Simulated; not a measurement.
GdNiSi₂: geometry relaxation (part 1 of 3)

System: GdNiSi₂ (Cmcm, 8 atoms in the cell).
Method: DFT, PBEsol, dispersion d3bj, plane waves, PAW, spin-polarised.

The structure derives from a Materials Project entry. Figures and captions count atoms from 1; the log counts them from 0 in places.

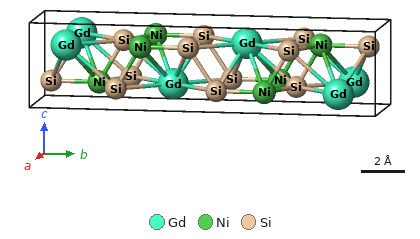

Fig. 1: The structure as given in the input (ball-and-stick view of the cell 2 times as large as that of the calculation, set on its symmetry axes, seen slightly off an axis). An atom can appear more than once, as a periodic image.

### Input
```yaml
crystal:
  lattice:
    - [2.02499334, -8.1935424, 0.0]
    - [2.02499334, 8.1935424, 0.0]
    - [0.0, 0.0, 3.98970503]
  atoms:
    - { symbol: Gd, position: [0.89363807, 0.10636193, 0.75], spin: 7.66 }
    - { symbol: Gd, position: [0.10636193, 0.89363807, 0.25], spin: 7.66 }
    - { symbol: Ni, position: [0.67926874, 0.32073126, 0.75] }
    - { symbol: Ni, position: [0.32073126, 0.67926874, 0.25] }
    - { symbol: Si, position: [0.54064937, 0.45935063, 0.75] }
    - { symbol: Si, position: [0.45935063, 0.54064937, 0.25] }
    - { symbol: Si, position: [0.24980478, 0.75019522, 0.75] }
    - { symbol: Si, position: [0.75019522, 0.24980478, 0.25] }
basis:
  ecutwfc: 420
kpoints:
  mp_grid: { grid: [8, 8, 8] }
hamiltonian:
  xc: pbesol
  dispersion: d3bj
scf:
  occupations: { method: gaussian, width: 0.05 }
  lower_state_search: "off"
output:
  forces: true
  eigenvalues: true
  stress: true
magnetization:
  spin_polarized: true
relax:
  adjacent_minimum: "off"
  f_tol: 0.005
  max_steps: 80
  cell: { stress_tol: 0.05 }
```

Hardware: 8 threads of Intel Xeon @ 2.50GHz (Skylake/Cascade Lake), 32 GiB of memory available, shared host.

Launched with:
```bash
dft run input.yaml --threads 8 --pin off --max-ram 14336MiB --backend cpu --events-out ev --progress --plain --runs-dir out
```

### The program's output
```
basis.fft_grid_basis auto: the FFT boxes are laid along the combinations [[1, 1, 0], [0, 1, 0], [0, 0, 1]] of the cell's own vectors, 4.050, 8.440 and 3.990 Å long. The dense box has 30×60×27 points. Along the cell's own vectors, as sized, it would have 60×60×27, 2.00 times as many. Of the 8 symmetry operations that the crystal satisfies within crystal.symmetry.tolerance (time reversal apart; of a slab, those that keep its plane) the dense box along the cell's own vectors carries 8, and the one as laid loses 4 of those. basis.fft_grid_basis: typed keeps the cell's own vectors: state it where this run's energies or levels are differenced outside the engine with another run's, or held beside a run that keeps those vectors.
Engine: dft, x86_64-unknown-linux-gnu
Pseudopotentials: kind: paw
Pseudopotential: Gd, paw, valence charge 18, recommended cutoff 420 eV (normal), Gd.paw
Pseudopotential: Ni, paw, valence charge 18, recommended cutoff 420 eV (normal), Ni.paw
Pseudopotential: Si, paw, valence charge 4, recommended cutoff 420 eV (normal), Si.paw
Functional definition: PBEsol
  exchange = pbesol_x
  correlation = pbesol_c
Crystal: 8 atoms, lattice volume = 132.393 Å³
Basis set: ecut = 420 eV, 2609 PW (Γ), FFT grids on a1+a2, a2, a3, exchange–correlation on 60×120×54 points (8 copies of the dense FFT grid, shifted against one another)
Bands: 62, of which v1, the nominal top of the filled ones, is band 44 counted from 1 (43 counted from 0)
Symmetry: 8 space group operations
Space group: Cmcm (ITA 63), of the structure as read, at distance tolerance 5.1e-5 Å
Magnetic group: BNS 63.457 (UNI 555), of the structure as read, at distance tolerance 5.1e-5 Å
k-points: 105 of 512
Non-local potential: Gd, projectors of the file, l = 0: 3, l = 1: 2, l = 2: 2, l = 3: 3
Non-local potential: Ni, projectors of the file, l = 0: 3, l = 1: 2, l = 2: 3, l = 3: 1
Non-local potential: Si, projectors of the file, l = 0: 2, l = 1: 2, l = 2: 2
PAW form: soft (Blöchl's): semilocal exchange-correlation on the pseudo side does not see the compensation charge
PAW frozen core: Gd, regenerated for the run's functional, and the local potential with it (the file was generated under x = pbe(κ = 0.804, μ = 0.2195149727645171), c = pbe(β = 0.06672455060314922))
PAW frozen core: Ni, regenerated for the run's functional, and the local potential with it (the file was generated under x = pbe(κ = 0.804, μ = 0.2195149727645171), c = pbe(β = 0.06672455060314922))
PAW frozen core: Si, regenerated for the run's functional, and the local potential with it (the file was generated under x = pbe(κ = 0.804, μ = 0.2195149727645171), c = pbe(β = 0.06672455060314922))
PAW one-centre angular grid: Gd, 590 points (default); XC on 64 Gauss nodes
PAW one-centre angular grid: Ni, 590 points (default); XC on 64 Gauss nodes
PAW one-centre angular grid: Si, 110 points (default); XC on 64 Gauss nodes
Initial density: superposition of atomic densities (chi_scale 0.1, normalization cell, long waves kept (reshape's long-wave potential 0.17 eV rms))
Starting moments: Σ|m| = 15.32 μB on 2 of 8 sites
Initial wavefunctions: pseudopotential atomic-orbital guess
Functional: x = pbesol(κ = 0.804, μ = 0.12345679012345678), c = pbesol(β = 0.046)
SCF iter   1: F=—  HF=-32559.347784 eV  |F-HF|=—  |Δ(HF+E_count)|=         —  Δρ=1.92e-1 (↑1.65e-1 ↓1.92e-1)  dr2=2.41e1  dr2_m=3.28e1  M=14.424 μB ∫|m|=14.811 μB  β_m=1.00  ethr=3.10e-3  ⟨swp⟩=6.5  Hψ=51325  notcnv=0  defer=6
preconditioner: auto → Kerker (q_TF=auto, 2.549 Å⁻¹)  [metal: Δε(μ)=0.005 eV  Ē_g=8.606 eV  σ=0.050 eV  W_gap=0.05  n_scr=44 (ndim 8)  ℏωp=26.6 eV  f_vac=0.000  D(μ)=3.91/eV (n_scr^D=32)]
spin=Collinear: Kerker preconditioning applied to the charge; magnetization (m = ρ↑ − ρ↓) channel mixes plain (no charge-response kernel on spin).
SCF iter   2: F=—  HF=-32553.744253 eV  |F-HF|=—  |Δ(HF+E_count)|=    5.60e0  Δρ=5.57e-2 (↑5.20e-2 ↓5.57e-2)  dr2=1.12e1  dr2_m=3.23e-1  M=14.076 μB ∫|m|=14.412 μB  β_m=0.30  ethr=3.10e-3  ⟨swp⟩=3.6  Hψ=29316  notcnv=0  defer=1373
SCF iter   3: F=—  HF=-32558.362936 eV  |F-HF|=—  |Δ(HF+E_count)|=    4.62e0  Δρ=1.71e-2 (↑1.17e-2 ↓1.71e-2)  dr2=2.12e0  dr2_m=9.34e-2  M=13.929 μB ∫|m|=14.286 μB  β_m=0.30  ethr=3.10e-3  ⟨swp⟩=3.0  Hψ=26556  notcnv=0  defer=1395
SCF iter   4: F=—  HF=-32560.671658 eV  |F-HF|=—  |Δ(HF+E_count)|=    2.31e0  Δρ=1.50e-2 (↑6.58e-3 ↓1.50e-2)  dr2=5.34e-1  dr2_m=1.02e-1  M=14.027 μB ∫|m|=14.373 μB  β_m=1.00  ethr=2.41e-3  ⟨swp⟩=3.0  Hψ=19601  notcnv=0  defer=1379
SCF iter   5: F=—  HF=-32561.462403 eV  |F-HF|=—  |Δ(HF+E_count)|=   7.91e-1  Δρ=3.18e-3 (↑3.18e-3 ↓2.43e-3)  dr2=5.03e-2  dr2_m=6.10e-4  M=13.985 μB ∫|m|=14.297 μB  β_m=0.30  ethr=6.07e-4  ⟨swp⟩=3.0  Hψ=22062  notcnv=0  defer=1356
SCF iter   6: F=—  HF=-32562.124346 eV  |F-HF|=—  |Δ(HF+E_count)|=   6.62e-1  Δρ=2.71e-3 (↑2.71e-3 ↓2.28e-3)  dr2=2.30e-2  dr2_m=7.32e-4  M=13.963 μB ∫|m|=14.270 μB  β_m=0.30  ethr=5.71e-5  ⟨swp⟩=2.2  Hψ=25329  notcnv=0  defer=1339
SCF iter   7: F=—  HF=-32562.472480 eV  |F-HF|=—  |Δ(HF+E_count)|=   3.48e-1  Δρ=5.22e-3 (↑4.23e-3 ↓5.22e-3)  dr2=1.06e-1  dr2_m=1.30e-3  M=13.949 μB ∫|m|=14.261 μB  β_m=0.30  ethr=2.61e-5  ⟨swp⟩=2.7  Hψ=23209  notcnv=0  defer=1339
SCF iter   8: F=—  HF=-32562.630119 eV  |F-HF|=—  |Δ(HF+E_count)|=   1.58e-1  Δρ=2.24e-3 (↑1.65e-3 ↓2.24e-3)  dr2=1.74e-2  dr2_m=5.34e-4  M=13.972 μB ∫|m|=14.276 μB  β_m=1.00  ethr=2.61e-5  ⟨swp⟩=2.2  Hψ=21274  notcnv=0  defer=1339
SCF iter   9: F=—  HF=-32562.710240 eV  |F-HF|=—  |Δ(HF+E_count)|=   8.01e-2  Δρ=9.48e-4 (↑8.75e-4 ↓9.48e-4)  dr2=3.07e-3  dr2_m=7.40e-5  M=13.986 μB ∫|m|=14.281 μB  β_m=1.00  ethr=1.98e-5  ⟨swp⟩=2.2  Hψ=21421  notcnv=0  defer=1339
SCF iter  10: F=—  HF=-32562.751267 eV  |F-HF|=—  |Δ(HF+E_count)|=   4.10e-2  Δρ=8.49e-4 (↑8.49e-4 ↓8.24e-4)  dr2=3.18e-3  dr2_m=7.10e-6  M=13.991 μB ∫|m|=14.283 μB  β_m=1.00  ethr=3.49e-6  ⟨swp⟩=2.0  Hψ=19735  notcnv=0  defer=1339
SCF iter  11: F=—  HF=-32562.772640 eV  |F-HF|=—  |Δ(HF+E_count)|=   2.14e-2  Δρ=3.32e-4 (↑3.32e-4 ↓2.86e-4)  dr2=5.17e-4  dr2_m=3.31e-6  M=13.994 μB ∫|m|=14.285 μB  β_m=0.30  ethr=3.49e-6  ⟨swp⟩=2.5  Hψ=20831  notcnv=0  defer=1339
Mixer restart at iter 11: flushing history
spin-set hold released at iteration 11 (site moments contracting): the magnetisation degrees of freedom join the quasi-Newton model from the next iteration; the mixer history was flushed
SCF iter  12: F=—  HF=-32562.783432 eV  |F-HF|=—  |Δ(HF+E_count)|=   1.08e-2  Δρ=1.99e-4 (↑1.88e-4 ↓1.99e-4)  dr2=1.48e-4  dr2_m=6.56e-6  M=13.994 μB ∫|m|=14.286 μB  β_m=0.65  ethr=5.88e-7  ⟨swp⟩=2.0  Hψ=18066  notcnv=0  defer=1339
SCF iter  13: F=—  HF=-32562.796073 eV  |F-HF|=—  |Δ(HF+E_count)|=   1.26e-2  Δρ=2.17e-3 (↑2.17e-3 ↓2.14e-3)  dr2=1.87e-2  dr2_m=3.42e-5  M=14.009 μB ∫|m|=14.297 μB  β_m=0.43  ethr=1.68e-7  ⟨swp⟩=3.0  Hψ=26644  notcnv=0  defer=1339
SCF iter  14: F=—  HF=-32562.794299 eV  |F-HF|=—  |Δ(HF+E_count)|=   1.77e-3  Δρ=1.52e-4 (↑1.06e-4 ↓1.52e-4)  dr2=7.59e-5  dr2_m=5.32e-6  M=14.000 μB ∫|m|=14.291 μB  β_m=0.60  ethr=1.68e-7  ⟨swp⟩=3.0  Hψ=26980  notcnv=0  defer=1329
SCF iter  15: F=—  HF=-32562.794283 eV  |F-HF|=—  |Δ(HF+E_count)|=   1.66e-5  Δρ=5.53e-5 (↑5.53e-5 ↓4.27e-5)  dr2=6.58e-6  dr2_m=1.86e-6  M=13.999 μB ∫|m|=14.291 μB  β_m=0.72  ethr=8.62e-8  ⟨swp⟩=2.7  Hψ=19568  notcnv=0  defer=1334
SCF iter  16: F=—  HF=-32562.794282 eV  |F-HF|=—  |Δ(HF+E_count)|=   9.70e-7  Δρ=6.03e-5 (↑5.11e-5 ↓6.03e-5)  dr2=1.35e-5  dr2_m=2.77e-7  M=14.000 μB ∫|m|=14.291 μB  β_m=0.72  ethr=7.48e-9  ⟨swp⟩=2.2  Hψ=18845  notcnv=0  defer=1334
SCF iter  17: F=—  HF=-32562.794278 eV  |F-HF|=—  |Δ(HF+E_count)|=   3.82e-6  Δρ=2.91e-5 (↑6.10e-6 ↓2.91e-5)  dr2=9.75e-7  dr2_m=2.54e-7  M=13.999 μB ∫|m|=14.291 μB  β_m=0.86  ethr=7.48e-9  ⟨swp⟩=2.0  Hψ=19236  notcnv=0  defer=1334
SCF iter  18: F=—  HF=-32562.794278 eV  |F-HF|=—  |Δ(HF+E_count)|=   2.91e-7  Δρ=8.62e-6 (↑8.62e-6 ↓4.33e-6)  dr2=1.56e-7  dr2_m=6.59e-9  M=13.999 μB ∫|m|=14.291 μB  β_m=0.93  ethr=1.11e-9  ⟨swp⟩=2.0  Hψ=19055  notcnv=0  defer=1334
iter 19 did not close the SCF: its close was put off until two iterations running show no level that it waits for move by more than its bar (scf_convergence_deferred on its scf_iter line)
SCF iter  19: F=-32562.794278 eV  HF=-32562.794278 eV  |F-HF|=3.98e-9  |Δ(HF+E_count)|=   7.87e-9  Δρ=1.78e-6 (↑4.81e-7 ↓1.78e-6)  dr2=5.69e-9  dr2_m=6.58e-10  M=13.999 μB ∫|m|=14.291 μB  β_m=0.97  ethr=1.14e-10  ⟨swp⟩=12.0  Hψ=54547  notcnv=0
iter 20 did not close the SCF: its close was put off until two iterations running show no level that it waits for move by more than its bar (scf_convergence_deferred on its scf_iter line)
SCF iter  20: F=-32562.794278 eV  HF=-32562.794278 eV  |F-HF|=7.31e-10  |Δ(HF+E_count)|=  4.73e-11  Δρ=4.35e-7 (↑2.47e-7 ↓4.35e-7)  dr2=5.85e-10  dr2_m=1.28e-11  M=13.999 μB ∫|m|=14.291 μB  β_m=0.85  ethr=6.47e-12  ⟨swp⟩=1.3  Hψ=31372  notcnv=0
SCF iter  21: F=-32562.794278 eV  HF=-32562.794278 eV  |F-HF|=2.22e-10  |Δ(HF+E_count)|=  6.55e-11  Δρ=2.50e-7 (↑2.50e-7 ↓2.37e-7)  dr2=2.35e-10  dr2_m=1.39e-13  M=13.999 μB ∫|m|=14.291 μB  ethr=1.00e-12  ⟨swp⟩=1.1  Hψ=28826  notcnv=0
SCF 1 converged in 21 iterations: F = -32562.794278 eV  dr2 = 2.35e-10
  greatest PAW one-centre occupation: 1.001 electrons in one spin orbital (limit 2), on the Ni atom at site 3 (counted from 0), in its partial waves of l = 1
relax step   1: F+E_penalty+E_count = -32562.79427836 eV  Δ(F+E_penalty+E_count) = +0.000e0 eV  max|allowed force component| = 6.146e-2 eV/Å  Δτ_max = 0.0000 Å  P = -8.204 GPa  Ω = 132.393 Å³  (21 SCF iters, dr2 threshold 1.00e-7 eV, accepted)
Crystal: 8 atoms, lattice volume = 123.637 Å³
Basis set: ecut = 420 eV, 2421 PW (Γ), FFT grids on a1+a2, a2, a3, exchange–correlation on 60×120×54 points (8 copies of the dense FFT grid, shifted against one another)
Initial density: handed on by an earlier stage of this run
Starting moments: Σ|m| = 15.32 μB on 2 of 8 sites; this step starts from the density that it was given
Initial wavefunctions: those handed on with the density
iter 1 solved again at ethr=5.40e-4 eV; its pass at ethr=3.10e-3 eV (dr2=4.75e-1 eV) is discarded
```

Run time: the run behind this (8 atoms in its input) took 2.2 min (wall time) on 8 threads of Intel Xeon Platinum 8259CL (Skylake/Cascade Lake). The machine was shared, and the program was a development build.
